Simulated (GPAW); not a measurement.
# GaN with and without local fields

GaN (space group F4̄3m, No. 216); a = 4.507 Å. GPAW computed the response with PBE, in the random-phase approximation with local fields, on a mesh of 18 × 18 × 18 k-points, with Lorentzian lines of 0.24 eV full width, widened afterwards by a Gaussian of 0.32 eV to dampen the ripples of the k-mesh.

The dashed curve comes from the same bands and matrix elements, but takes the inner field as uniform.

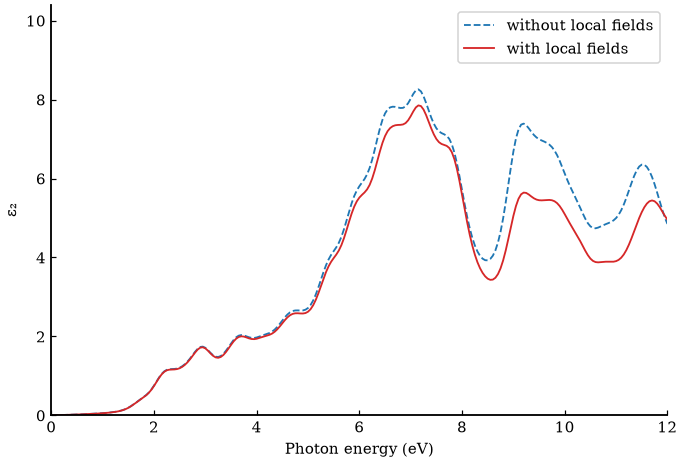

Local fields take the electrons' dielectric constant ε∞ from 5.93 to 5.64, a change of −4.7 %. Over the range shown they shrink the area under ε₂ by 11 %. The tallest peak of ε₂ stays near 7.2 eV while its height goes from 8.26 to 7.85.

Small bumps, above all near the onset, can be left over from the k-mesh. Excitons are missing, so measured absorption is stronger near its onset. PBE as a rule gives too small a gap, so direct absorption probably starts at a higher energy in the real crystal.

Wall times in the study that this comes from, which may hold more runs than are used here (GPAW, PBE, GaN, 2 atoms, cutoff 550 eV), all on 1 thread of Arm Neoverse V1, shared host:

| run | k-mesh | local-field cutoff | wall time |
| --- | --- | --- | --- |
| SCF | 9×9×9 | – | 5.7 s |
| states at fixed density | 18×18×18 | – | 53 s |
| dielectric function | 18×18×18 | 70 eV | 8.4 s |

Each time is that of one step. Some steps read the files of earlier runs, which need not all be listed here.
